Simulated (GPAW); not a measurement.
# Energy-loss spectra of TlCl at finite momentum

What would EELS show for TlCl at finite q? The cell comes from an older database entry, whose edges can differ from later determinations, mostly by under a per cent.

Main program and level: GPAW 26.7.0; DFT, LDA, plane-wave PAW (GPAW data sets), scalar-relativistic, RPA, finite momentum transfer.

The database entry behind the starting cell differs from later determinations by our own check (0.1 to 0.3 % short, probably kX units), so it need not match the best structure at ambient conditions.

## 1. The structure

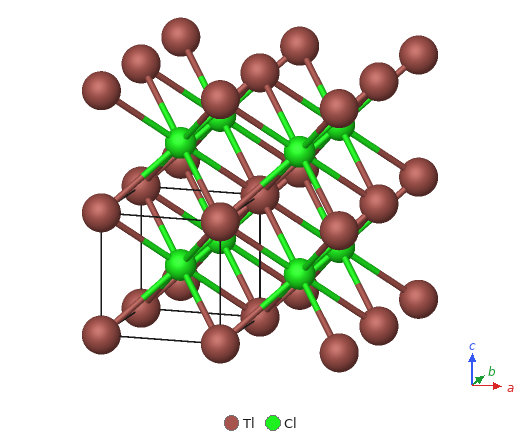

Start, viewed slightly off an axis; thallium brown, chlorine green. 2×2×2 cells are drawn. Some periodic images of atoms are drawn too.

## 2. Ground state

First the ground state: is it a metal or has it a gap?

This step: DFT, LDA, plane-wave PAW (GPAW data sets), scalar-relativistic, ground state (GPAW 26.7.0).

The input, gs.py:

```python
from ase import Atoms
from ase.dft.bandgap import bandgap
from gpaw import GPAW, PW, FermiDirac

atoms = Atoms(['Tl', 'Cl'],
              cell=[[3.834000000000, 0.000000000000, 0.000000000000],
                    [0.000000000000, 3.834000000000, 0.000000000000],
                    [0.000000000000, 0.000000000000, 3.834000000000]],
              scaled_positions=[[0.000000000000, 0.000000000000, 0.000000000000],
                                [0.500000000000, 0.500000000000, 0.500000000000]],
              pbc=[True, True, True])
atoms.calc = GPAW(mode=PW(400), xc='LDA', kpts={'size': (6, 6, 6), 'gamma': True},
                  occupations=FermiDirac(0.05), maxiter=150, txt='gs.txt')
print('energy (eV)', atoms.get_potential_energy())
print('Fermi level (eV)', atoms.calc.get_fermi_level())
print('valence electrons', atoms.calc.get_number_of_electrons())
print('gap (eV)', bandgap(atoms.calc, output=None)[0])
print('direct gap (eV)', bandgap(atoms.calc, direct=True, output=None)[0])
atoms.calc.write('gs.gpw')
```

Launch:

```sh
OMP_NUM_THREADS=1 python gs.py
```

Numbers of over 12 decimals in the logs are rounded to 6 here.

What it wrote:

```text
__  _  _
 | _ |_)|_||  |
 |__||  | ||/\| - 26.7.0

Versions:
  Python: 3.12.14
  ASE:    3.29.0
  Numpy:  2.5.5
  Scipy:  1.18.1
  Libxc:  7.0.0

Input parameters:
  mode=PW(ecut=400.0),
  kpts=MonkhorstPack(size=(6, 6, 6), gamma=True),
  maxiter=150,
  occupations=Occupations(name='fermi-dirac', width=0.05, fixmagmom=False),
  xc=XC(name='LDA')

Diagonalizing LCAO Hamiltonian
Converting LCAO to pw mode
   .--------.
[...]
|          2 |        -6.912 |     2.000 |
|          3 |        -6.665 |     2.000 |
[...]
|         11 |        10.560 |     0.000 |
|         12 |        10.560 |     0.000 |

Gap: 1.822 eV
Transition (v -> c):
  (s=0, k=10, n=9, [0.50, 0.00, 0.00]) -> (s=0, k=10, n=10, [0.50, 0.00, 0.00])
No difference between direct/indirect transitions

--- standard output ---
energy (eV) -7.050766
Fermi level (eV) 3.875678
valence electrons 20.0
gap (eV) 1.822453
direct gap (eV) 1.822453
[key lines of the parts left out:]
Converged in 8 steps
Free energy:      -7.050766
dipole moment: (-15.936687, -15.936687, -15.936687)  # |e|*Ang
```

It took 4.9 s on 1 thread of Arm Neoverse V1, shared host; peak memory 0.13 GiB.

This step gave:

| Property | Result |
| --- | --- |
| energy | -7.051 eV |
| Fermi energy | 3.876 eV |
| gap on the k-mesh | 1.822 eV |
| direct gap on the mesh | 1.822 eV |
| electrons | 20 |

There is a gap, 1.82 eV on this mesh (points off the mesh can give less).

## 3. Bands for the response

At the fixed density, many empty bands are solved on the mesh of the response, since the spectrum sums over them.

This step: DFT, LDA, plane-wave PAW (GPAW data sets), scalar-relativistic, bands at fixed density (GPAW 26.7.0).

The input, nscf.py:

```python
from ase.dft.bandgap import bandgap
from gpaw import GPAW, FermiDirac

calc = GPAW('gs.gpw').fixed_density(kpts={'size': (10, 10, 10), 'gamma': True}, nbands=45, convergence={'bands': 39},
                                    occupations=FermiDirac(0.001), txt='nscf.txt')
print('gap (eV)', bandgap(calc, output=None)[0])
print('direct gap (eV)', bandgap(calc, direct=True, output=None)[0])
print('top band over the Fermi level (eV)', min(calc.get_eigenvalues(kpt=k)[38] for k in range(len(calc.get_ibz_k_points()))) - calc.get_fermi_level())
calc.write('full.gpw', mode='all')
```

Launch:

```sh
OMP_NUM_THREADS=1 python nscf.py
```

What it wrote:

```text
Diagonalizing LCAO Hamiltonian
Converting LCAO to pw mode
convergence criteria:
- Maximum integral of absolute [eigenst]ate change: 4e-08 eV^2 / valence electron
maximum number of iterations: 150

SCF iterations
|iter     |      energy | eigst |  dens |
|iter:   1||             | +3.53 |       |
|iter:   2||             | +2.19 |       |
|iter:   3||             | +1.23 |       |
[...]
|iter:  13||             | -6.83 |       |
|iter:  14||             | -7.29 |       |
|iter:  15||             | -7.74c|       |
SCF steps: 15
  __  _  _
 | _ |_)|_||  |
 |__||  | ||/\| - 26.7.0

Versions:
  Python: 3.12.14
  ASE:    3.29.0
  Numpy:  2.5.5
  Scipy:  1.18.1
  Libxc:  7.0.0

Input parameters:
  mode=PW(ecut=400.0),
  convergence={'bands': 39},
  gpts=array([18, 18, 18]),
  kpts=MonkhorstPack(size=(10, 10, 10), gamma=True),
  maxiter=150,
  nbands=45,
  occupations=Occupations(name='fermi-dirac', width=0.001, fixmagmom=False),
  parallel={},
  xc=XC(name='LDA')

--- standard output ---
gap (eV) 1.822453
direct gap (eV) 1.822453
top band over the Fermi level (eV) 29.689711
```

Wall time 65 s (1 thread); peak memory 0.19 GiB.

## 4. Loss at finite momentum

At finite momentum transfer the loss function −Im 1/ε shows plasmons and single-particle transitions.

This step: DFT, LDA, plane-wave PAW (GPAW data sets), scalar-relativistic, RPA, finite momentum transfer (GPAW 26.7.0).

The input, eels.py:

```python
import numpy as np
from gpaw.response.df import DielectricFunction

df = DielectricFunction('full.gpw', frequencies={'type': 'nonlinear', 'domega0': 0.03, 'omega2': 8},
                        ecut=50,
                        eta=0.1,
                        nbands=39,
                        txt='df.txt')
for i, q_c in enumerate([[0.1000000000, 0.1000000000, 0.0000000000], [0.2000000000, 0.2000000000, 0.0000000000], [0.3000000000, 0.3000000000, 0.0000000000], [0.5000000000, 0.5000000000, 0.0000000000], [0.8000000000, 0.8000000000, 0.0000000000], [1.0000000000, 1.0000000000, 0.0000000000]]):
    df.get_eels_spectrum(xc='RPA', q_c=np.array(q_c), filename=f'eels_{i}.csv')
```

Launch:

```sh
OMP_NUM_THREADS=1 python eels.py
```

What it wrote:

```text
Using integrator: PointIntegrator
NonLinearFrequencyDescriptor(from 0.000 to 49.845 eV, 465 points)
Nonperiodic BCs:  [False False False]
Using integrator: PointIntegrator
NonLinearFrequencyDescriptor(from 0.000 to 49.845 eV, 465 points)
Nonperiodic BCs:  [False False False]

Calculating chi0 body with:
    Ground state adapter containing:
    Number of spins: 1
    Number of kpoints: 1000
    Number of irreducible kpoints: 56
    Number of completely occupied states: 10
    Number of partially occupied states: 10

    Linear response parametrization:
    q_c: [0.1, 0.1, 0.0]
    Number of frequency points: 465
    Planewave cutoff: 50.0
    Number of bands: 39
    Number of planewaves: 45
    Broadening (eta): 0.1

Integrating chi0 body.

Symmetries of q_c:
    Direct symmetries (Uq -> q): 4
    Indirect symmetries (TUq -> q): 0
In total 4 allowed symmetries.

330 groups of equivalent kpoints. 67.0% reduction.

Integral kind: spectral function
```

Wall time 69 s (1 thread); peak memory 0.27 GiB.

This step gave:

```
centre of weight of the strongest loss peak in the window : 17.67 eV
```

The loss function −Im 1/ε(q,E) has structure finer than the step of the table below, so its rows give means over 2.5 eV, whole bins alone (the curve runs from 0 to 29.7 eV). Peaks (eV: height): q = 0.23 Å⁻¹ 9.09: 0.829, 11.56: 0.822, 17.50: 1.69, 25.45: 0.880; q = 0.46 Å⁻¹ 15.54: 0.851, 17.50: 1.52, 19.09: 1.07, 25.61: 0.787; q = 0.70 Å⁻¹ 9.82: 0.623, 17.50: 1.23, 19.94: 1.03, 25.61: 0.798; q = 1.16 Å⁻¹ 8.96: 0.329, 19.81: 0.944, 25.77: 0.829; q = 1.85 Å⁻¹ 8.52: 0.136, 29.30: 0.565.

The momentum lies along (0.71, 0.71, 0.00); shown as far as the bands summed reach, 30 eV. Table of loss function −Im 1/ε(q,E) by energy loss; means over each step:

| energy loss (eV) | q = 0.23 Å⁻¹ | q = 0.46 Å⁻¹ | q = 0.70 Å⁻¹ | q = 1.16 Å⁻¹ | q = 1.85 Å⁻¹ |
| --- | --- | --- | --- | --- | --- |
| 2.5 | 0.0187 | 0.00850 | 0.00500 | 0.00300 | 0.00250 |
| 5.0 | 0.104 | 0.0966 | 0.0804 | 0.0458 | 0.0328 |
| 7.5 | 0.343 | 0.284 | 0.214 | 0.115 | 0.0834 |
| 10.0 | 0.611 | 0.555 | 0.463 | 0.268 | 0.0813 |
| 12.5 | 0.612 | 0.481 | 0.362 | 0.222 | 0.117 |
| 15.0 | 0.743 | 0.704 | 0.603 | 0.329 | 0.164 |
| 17.5 | 1.07 | 1.03 | 0.902 | 0.527 | 0.215 |
| 20.0 | 0.781 | 0.864 | 0.931 | 0.805 | 0.269 |
| 22.5 | 0.593 | 0.614 | 0.650 | 0.634 | 0.353 |
| 25.0 | 0.696 | 0.654 | 0.650 | 0.713 | 0.417 |
| 27.5 | 0.563 | 0.580 | 0.586 | 0.609 | 0.515 |

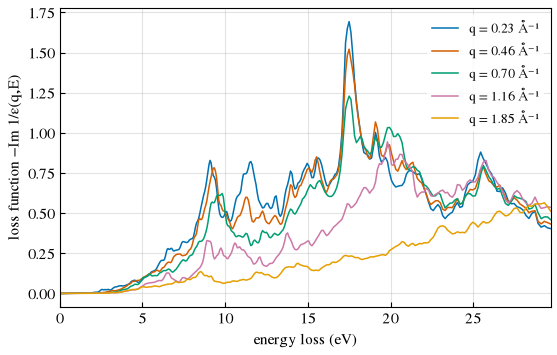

Loss function −Im 1/ε(q,E), plotted against energy loss.

## 5. Summary of results

```json
{
 "centre of weight of the strongest loss peak in the window (loss at finite momentum, q = 0.23 per Å)": "17.7 eV"
}
```

What this shows: At q = 0.23 Å⁻¹ the loss function has distinct maxima near 15.6 eV, 17.5 eV, 19.1 eV and 25.5 eV. Heights and fine structure depend on the k-mesh and the broadening typed. Spin-orbit coupling is left out although heavy atoms are present. The window ends at 30 eV, and stronger loss can lie above it. Excitons are missing, and the LDA gap sets the onset of loss too low as a rule.

[Machine, clock and banner lines and Python warnings are left out of the logs.]

[Logs are printed without paths, hosts, clocks, repeated set-up lines and the standing remarks that a program may print on its own settings, such as how far it seeks lower states.]

[Hosts, paths, dates, database ids (printed as entryN), source tags and the programs' standing remarks are cut or masked in the printed files.]
